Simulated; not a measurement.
**Run report: TiO, single-point calculation**

The run: single-point calculation of TiO (P-62m, 6 atoms in the cell). Method and program: DFT r2SCAN, scalar-relativistic, plane waves, PAW, no spin polarisation.

The structure derives from a Materials Project entry.

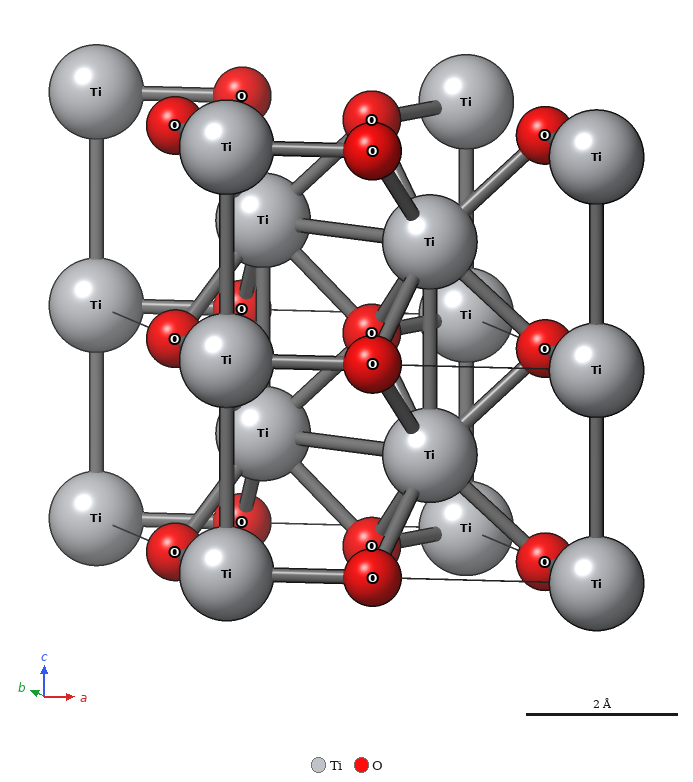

Fig. 1: The structure as given in the input (ball-and-stick view of the cell of the calculation, repeated 1 × 1 × 2, seen slightly off an axis). An atom can appear more than once, as a periodic image.

Input:
```yaml
crystal:
  lattice:
    - [4.980115266, 0.0, 0.0]
    - [-2.490057633, 4.3129063341, 0.0]
    - [0.0, 0.0, 2.8654226593]
  atoms:
    - { symbol: Ti, position: [0.6666666667, 0.3333333333, 0.5] }
    - { symbol: Ti, position: [0.3333333333, 0.6666666667, 0.5] }
    - { symbol: Ti, position: [0.0, 0.0, 0.0] }
    - { symbol: O, position: [0.6057670845, 0.6057670845, 0.0] }
    - { symbol: O, position: [0.3942329155, 0.0, 0.0] }
    - { symbol: O, position: [0.0, 0.3942329155, 0.0] }
basis:
  ecutwfc: 500
kpoints:
  mp_grid: { grid: [12, 12, 12] }
hamiltonian:
  xc: r2scan
scf:
  occupations: { method: gaussian, width: 0.15 }
output:
  forces: true
  stress: true
  eigenvalues: true
```

Machine: 2 threads of Oxide Virtual Turin-like (Zen 5), 32 GiB of memory available, shared host.

Command:
```bash
dft run input.yaml --threads 2 --pin off --max-ram 5120MiB --backend cpu --events-out ev --progress --plain --runs-dir out
```

What the program printed:
```
Engine: dft, x86_64-unknown-linux-gnu
Pseudopotentials: kind: paw
Pseudopotential: Ti, paw, valence charge 12, recommended cutoff 500 eV (meta_gga), Ti.paw
Pseudopotential: O, paw, valence charge 6, recommended cutoff 500 eV (meta_gga), O.paw
Functional definition: r2SCAN
  parameter k0 = 0.174
  parameter k1 = 0.065
  parameter a1 = 4.9479
  exchange = r2scan_x(k0 = k0, k1 = k1, a1 = a1)
  correlation = r2scan_c
Crystal: 6 atoms, lattice volume = 61.546 Å³
Basis set: ecut = 500 eV, 1565 PW (Γ), exchange–correlation on 160×160×96 points (64 copies of the dense FFT grid, shifted against one another)
Bands: 33, of which v1, the nominal top of the filled ones, is band 27 counted from 1 (26 counted from 0)
Symmetry: 12 space group operations
Space group: P-62m (ITA 189), of the structure as read, at distance tolerance 3.9e-5 Å
k-points: 133 of 1728 (time reversal used)
Non-local potential: Ti, projectors of the file, l = 0: 3, l = 1: 2, l = 2: 3, l = 3: 1
Non-local potential: O, projectors of the file, l = 0: 2, l = 1: 2, l = 2: 1
PAW form: soft (Blöchl's): semilocal exchange-correlation on the pseudo side does not see the compensation charge
PAW frozen core: Ti, regenerated for the run's functional (the file was generated under x = pbe(κ = 0.804, μ = 0.2195149727645171), c = pbe(β = 0.06672455060314922))
PAW frozen core: O, regenerated for the run's functional (the file was generated under x = pbe(κ = 0.804, μ = 0.2195149727645171), c = pbe(β = 0.06672455060314922))
PAW one-centre angular grid: Ti, 590 points (default); XC on 160 Gauss nodes
PAW one-centre angular grid: O, 302 points (default); XC on 160 Gauss nodes
Initial density: superposition of atomic densities (neutral atoms: chi_scale 0, normalization atom), corrected by the library's trained network
Initial wavefunctions: pseudopotential atomic-orbital guess
Functional: x = r2scan, c = r2scan; τ floored in thin density (d = 2e-4 eV/Å³)
SCF iter   1: F=—  HF=-9227.692992 eV  |F-HF|=—  |Δ(HF+E_count)|=         —  Δρ=2.52e-2  dr2=3.89e-1  dr2_τ=3.33e-1  ethr=1.77e-3  ⟨swp⟩=4.8  Hψ=17040  notcnv=0
preconditioner: auto → Kerker (q_TF=auto, 2.669 Å⁻¹)  [metal: Δε(μ)=0.023 eV  Ē_g=10.899 eV  σ=0.150 eV  W_gap=0.09  n_scr=26 (ndim 8)  ℏωp=25.9 eV  f_vac=0.000  D(μ)=0.62/eV (n_scr^D=0)]
SCF iter   2: F=—  HF=-9227.932216 eV  |F-HF|=—  |Δ(HF+E_count)|=   2.39e-1  Δρ=8.81e-3  dr2=3.31e-2  dr2_τ=7.73e-3  ethr=7.21e-4  ⟨swp⟩=2.8  Hψ=9327  notcnv=0  defer=112
SCF iter   3: F=—  HF=-9227.935934 eV  |F-HF|=—  |Δ(HF+E_count)|=   3.72e-3  Δρ=4.63e-3  dr2=6.48e-3  dr2_τ=8.11e-4  ethr=6.14e-5  ⟨swp⟩=2.0  Hψ=5528  notcnv=0  defer=112
SCF iter   4: F=—  HF=-9227.939618 eV  |F-HF|=—  |Δ(HF+E_count)|=   3.68e-3  Δρ=3.31e-3  dr2=1.26e-2  dr2_τ=5.46e-4  ethr=1.20e-5  ⟨swp⟩=2.0  Hψ=7063  notcnv=0  defer=112
SCF iter   5: F=—  HF=-9227.938788 eV  |F-HF|=—  |Δ(HF+E_count)|=   8.30e-4  Δρ=6.00e-4  dr2=2.17e-4  dr2_τ=9.94e-6  ethr=1.20e-5  ⟨swp⟩=2.0  Hψ=4913  notcnv=0  defer=112
SCF iter   6: F=—  HF=-9227.938866 eV  |F-HF|=—  |Δ(HF+E_count)|=   7.80e-5  Δρ=4.19e-4  dr2=1.03e-4  dr2_τ=7.57e-6  ethr=4.02e-7  ⟨swp⟩=2.0  Hψ=6278  notcnv=0  defer=112
SCF iter   7: F=—  HF=-9227.938851 eV  |F-HF|=—  |Δ(HF+E_count)|=   1.51e-5  Δρ=1.32e-4  dr2=1.06e-5  dr2_τ=3.23e-7  ethr=1.91e-7  ⟨swp⟩=2.0  Hψ=5567  notcnv=0  defer=112
SCF iter   8: F=—  HF=-9227.938861 eV  |F-HF|=—  |Δ(HF+E_count)|=   9.82e-6  Δρ=2.93e-5  dr2=5.33e-7  dr2_τ=3.46e-8  ethr=1.96e-8  ⟨swp⟩=2.0  Hψ=6390  notcnv=0  defer=112
SCF iter   9: F=-9227.938861 eV  HF=-9227.938861 eV  |F-HF|=2.46e-9  |Δ(HF+E_count)|=   7.18e-8  Δρ=6.37e-6  dr2=2.84e-8  dr2_τ=1.31e-9  ethr=1.85e-10  ⟨swp⟩=8.6  Hψ=17869  notcnv=0
SCF 1 converged in 9 iterations: F = -9227.938861 eV  dr2 = 2.84e-8
  greatest PAW one-centre occupation: 1.003 electrons in one spin orbital (limit 2), on the Ti atom at site 0 (counted from 0), in its partial waves of l = 1
```

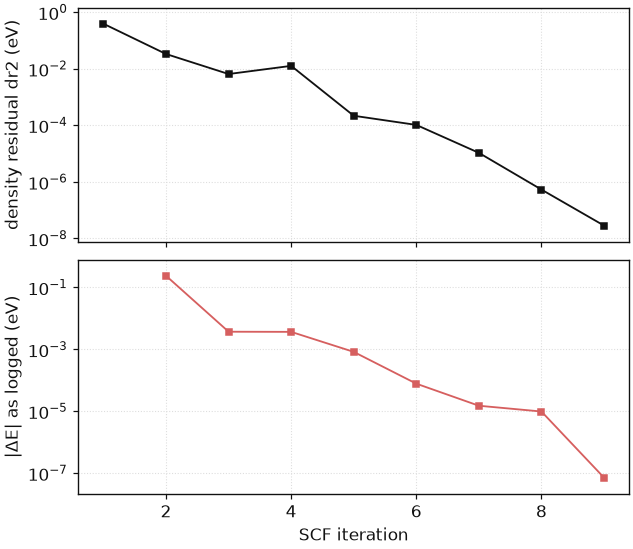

Fig. 2: Convergence of the self-consistent field: density residual dr2 and size of the energy change against the SCF iteration. The residual falls almost steadily, with no more than small rises.

```
SCF converged after 9 iterations
Free energy (F): -9227.938861 eV
Harris-Foulkes:  -9227.938861 eV  (|F-HF|=2.46e-9)
Internal energy: -9227.931902 eV  (E = F + TS)
E sigma→0 (E₀):  -9227.935381 eV
Entropy (-TS):   -0.006959 eV (-1.160 meV/atom)
Fermi energy:    16.194841 eV
--- Per-component energies (eV) ---
  E_band       = -412.646498
  E_kinetic    = 1358.633982
  E_local      = -2990.317709  (includes V_loc(G=0)·N_el)
  E_nonlocal   = 162.705227
  E_hartree    = 1191.116899
  E_xc         = -504.134345
  E_vxc        = -721.881701  (∫ρ·V_xc dr)
  E_paw        = -3650.645194  (= ΣΔE_a)
  E_vpaw       = -651.304812  (= ΣTr[D̂ρ^β])
  E_aug_tail   = 0.003296  (compensation charges beyond the density's cutoff)
  E_vtau       = 47.284200  (kinetic-family band-sum trace: ∫τ·v_τ [+ j·A + Jᵃ·Aᵃ] dr)
  E_ewald      = -4794.437863
  E_core_change = -0.856194  (= ΣΔE_core)
  E_smearing   = -0.006959  (= −TS)
  E_closure    = -0.000000  (closes the sum)
  Σ components = -9227.938861   (vs F -9227.938861, Δ=0.00e0)
--- Forces (eV/Å), atoms counted from 1 ---
  atom   1  Ti    -0.00000000     0.00000000     0.00000000
  atom   2  Ti    -0.00000000    -0.00000000     0.00000000
  atom   3  Ti    -0.00000000     0.00000000     0.00000000
  atom   4  O      0.00099871     0.00172981     0.00000000
  atom   5  O     -0.00199741    -0.00000000     0.00000000
  atom   6  O      0.00099871    -0.00172981     0.00000000
  max |Σ_I F_I| component: 9.24e-17 eV/Å
--- Stress (GPa, compression-positive) ---
       -0.008739       0.000000       0.000000
        0.000000      -0.008739       0.000000
        0.000000       0.000000       0.058066
  P = ⅓ Tr σ = 0.0135 GPa (0.135 kbar)
--- Band table (eV; the first three rows and the last of 133) ---
  k-point 0: bands = ["-44.5470", "-44.4653", "-44.0123", "-19.9772", "-19.9772", "-19.6728", "-19.6728", "-19.6255", "-19.5327", "-19.3559", "-19.3559", "-18.7970", "-7.2783", "-5.7356", "-5.7356", "6.4971", "8.1369", "8.1369", "9.1235", "9.1235", "9.2575", "9.9438", "9.9438", "10.2715", "12.5168", "15.2981", "15.3520", "15.3520", "16.7083", "16.7083", "17.0831", "17.0831", "17.3639"]
  k-point 1: bands = ["-44.5430", "-44.4618", "-44.0091", "-19.9670", "-19.9670", "-19.6695", "-19.6651", "-19.6651", "-19.5653", "-19.3567", "-19.3567", "-18.8261", "-7.2058", "-5.7511", "-5.7511", "6.6171", "8.0882", "8.0882", "9.0668", "9.0668", "9.2966", "9.8849", "9.9151", "9.9151", "12.9124", "15.2493", "15.2493", "15.4628", "16.8422", "16.8422", "17.1552", "17.1552", "17.4162"]
  k-point 2: bands = ["-44.5320", "-44.4522", "-44.0004", "-19.9387", "-19.9387", "-19.7878", "-19.6536", "-19.6435", "-19.6435", "-19.3597", "-19.3597", "-18.9051", "-7.0066", "-5.7939", "-5.7939", "6.9498", "7.9500", "7.9500", "8.9136", "8.9136", "9.0010", "9.5127", "9.8591", "9.8591", "13.7515", "15.0385", "15.0385", "15.9382", "17.0624", "17.0624", "17.2585", "17.2585", "17.5639"]
  k-point 132: bands = ["-44.4496", "-44.4496", "-43.9643", "-20.1520", "-20.1520", "-19.8723", "-19.6759", "-19.6759", "-19.4911", "-19.3755", "-19.3755", "-19.2038", "-6.1654", "-5.9408", "-5.9408", "7.4168", "7.4168", "7.7635", "7.7635", "8.0643", "8.2421", "8.8953", "10.1157", "10.1157", "14.6336", "14.6766", "14.6766", "17.4766", "17.4766", "17.7247", "17.7924", "17.7924", "18.0676"]
```

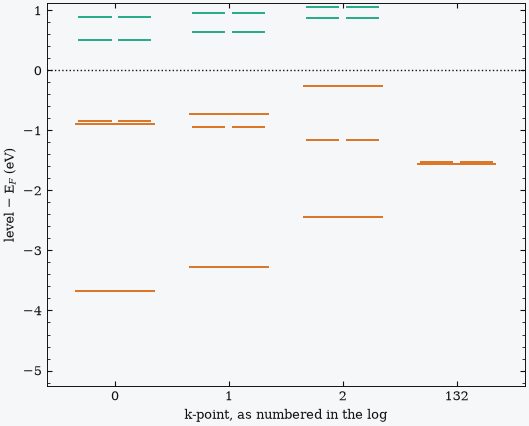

Fig. 3: Kohn–Sham levels near the Fermi level (dotted) at the few k-points that the log prints; levels within 0.02 eV of each other stand side by side. The system is metallic on the full mesh.

Results in brief:

```tsv
quantity	value
outcome	converged
space group (tolerance 0.01 Å)	P-62m (189)
electrons treated	54
free energy	−9227.9389 eV
Fermi energy	16.195 eV
gap on the k-point mesh	none (metallic)
pressure	0.01 GPa
largest force (length of the vector)	0.002 eV/Å
wall time	22 s (CPU time 44 s)
peak memory	0.66 GiB
```
